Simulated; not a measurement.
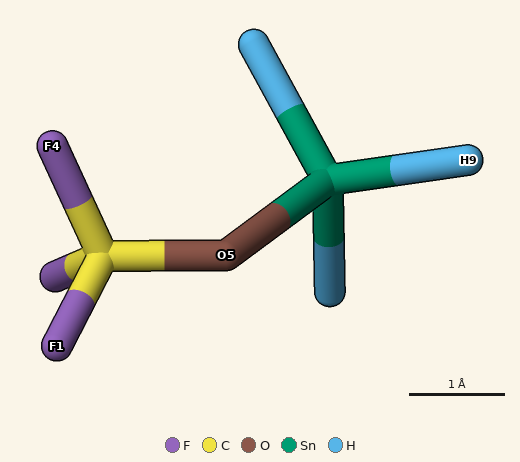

**Figure 1.** The structure (stick view, seen at a tilt; atoms are numbered from 1 in the order of the input). Sticks mark near contacts. Bond lengths as drawn: C–F 1.33 to 1.36 Å, C–O 1.31 Å, H–Sn 1.69 to 1.70 Å and O–Sn 2.01 Å.

Run report: CH3F3OSn, single-point calculation

CH3F3OSn, SMILES FC(F)(F)[O][SnH3], computed with RKS PBE0-DH/def2-TZVPD.

The geometry comes from this level: PBE0-D4/def2-TZVP. Figures and captions count atoms from 1; the log counts them from 0 in places.

**The input**
```yaml
crystal:
  periodic: [false, false, false]
  atoms:
    - {symbol: F, position_ang: [2.155813, 0.082451, -1.496331]}
    - {symbol: C, position_ang: [1.001705, -0.310176, -0.957501]}
    - {symbol: F, position_ang: [0.012931, 0.082428, -1.806221]}
    - {symbol: F, position_ang: [0.989853, -1.658148, -0.989095]}
    - {symbol: O, position_ang: [0.849307, 0.173958, 0.248847]}
    - {symbol: Sn, position_ang: [-0.964779, 0.361573, 1.099421]}
    - {symbol: H, position_ang: [-1.622399, 1.782743, 0.447393]}
    - {symbol: H, position_ang: [-1.819896, -1.050280, 0.708471]}
    - {symbol: H, position_ang: [-0.513936, 0.489153, 2.727815]}
basis:
  gaussian: {orbitals: def2-TZVPD, nuclear_model: gaussian}
hamiltonian: {xc: {name: PBE0-DH}, pseudopotentials: {relativity: none}}
accuracy: high
output: {forces: true}
```

Launch command:
```bash
dft run in.yaml --threads 4 --pin off --events-out ev --progress --plain --max-ram 10444MiB
```

**Log**
```
Functional definition: PBE0-DH
  name "PBE0-DH"
  cite "Brémond & Adamo, J. Chem. Phys. 135, 024106 (2011) doi:10.1063/1.3604569"
  cite "Perdew, Burke & Ernzerhof, Phys. Rev. Lett. 77, 3865 (1996) doi:10.1103/PhysRevLett.77.3865"
  parameter a = 1/2
  parameter c = 1/8
  exchange = (1 - a)*pbe_x + a*exact_x
  correlation = (1 - c)*pbe_c + c*(mp2_os + mp2_ss)
4842 factors; integrals over basis functions are off by at most 3.7e-9 eV
mean field evaluation 1: about -17097.0252 eV, gradient 5.6e1 eV
mean field evaluation 2: about -17097.0768 eV, gradient 5.6e1 eV
mean field evaluation 4: about -17101.5655 eV, gradient 5.0e0 eV
mean field evaluation 8: about -17101.6109 eV, gradient 3.5e-1 eV
mean field evaluation 16: about -17101.6111 eV, gradient 8.0e-5 eV
mean field -17101.61106092 eV, -628.4726146006 hartree, gradient 4.5e-8 eV, S^2 0.000000; 0 other end points of the search recorded, 0 dependent functions left out
9 core orbitals not correlated: weight in the atoms' cores, before any rotation towards them, 1.000 or more for the frozen orbitals, at most 0.000 for the correlated occupied ones
reference -17101.61106407 eV, -628.4726147163 hartree; 24, 24 occupied and 247, 247 virtual orbitals, 4842 factors
second order -47.82597095 eV of doubles, -0.00000000 eV of singles
the calculation of the forces begins
Total energy: -17107.58931044 eV, -628.6923112182 hartree
Atom 0 at     2.155813     0.082451    -1.496331 Å, force    -0.349680    -0.129538     0.137505 eV/Å
Atom 1 at     1.001705    -0.310176    -0.957501 Å, force     0.011095    -0.028723    -0.066750 eV/Å
Atom 2 at     0.012931     0.082428    -1.806221 Å, force     0.304013    -0.124850     0.260632 eV/Å
Atom 3 at     0.989853    -1.658148    -0.989095 Å, force     0.004083     0.415515    -0.003197 eV/Å
Atom 4 at     0.849307     0.173958     0.248847 Å, force    -0.149259    -0.115311    -0.239736 eV/Å
Atom 5 at    -0.964779     0.361573     1.099421 Å, force     0.100648    -0.003025    -0.046948 eV/Å
Atom 6 at    -1.622399     1.782743     0.447393 Å, force     0.050101    -0.107234     0.050116 eV/Å
Atom 7 at    -1.819896    -1.050280     0.708471 Å, force     0.065802     0.102671     0.027281 eV/Å
Atom 8 at    -0.513936     0.489153     2.727815 Å, force    -0.036803    -0.009503    -0.118901 eV/Å
Dipole moment:    -0.626244     0.176175     0.554624 e Å
```

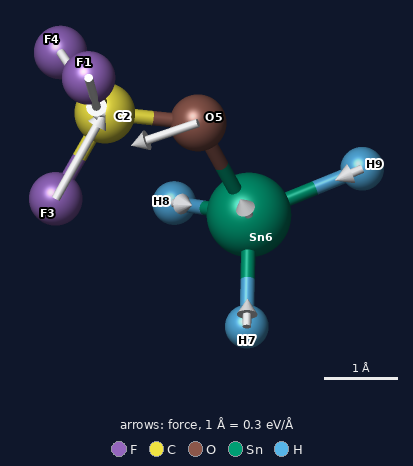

**Figure 2.** Forces on the atoms as white arrows (ball-and-stick view, seen at a tilt; atoms are numbered from 1 in the order of the input). The largest act on F3, F4 (0.42 eV/Å); F1 (0.40 eV/Å); O5 (0.31 eV/Å); H7 (0.13 eV/Å). The geometry is not a stationary point of this energy.

**Summary**

- outcome: converged
- total energy: −17107.5893 eV
- mean-field energy: −17101.6111 eV
- SCF solution under orbital rotations: stable
- largest force (length of the vector): 0.419 eV/Å
- dipole moment: 4.11 D
- hardware: 4 threads of Arm Neoverse V1, 23 GiB of memory available, shared host
- wall time: 86 s (CPU time 5.6 min)
- peak memory: 2.7 GiB
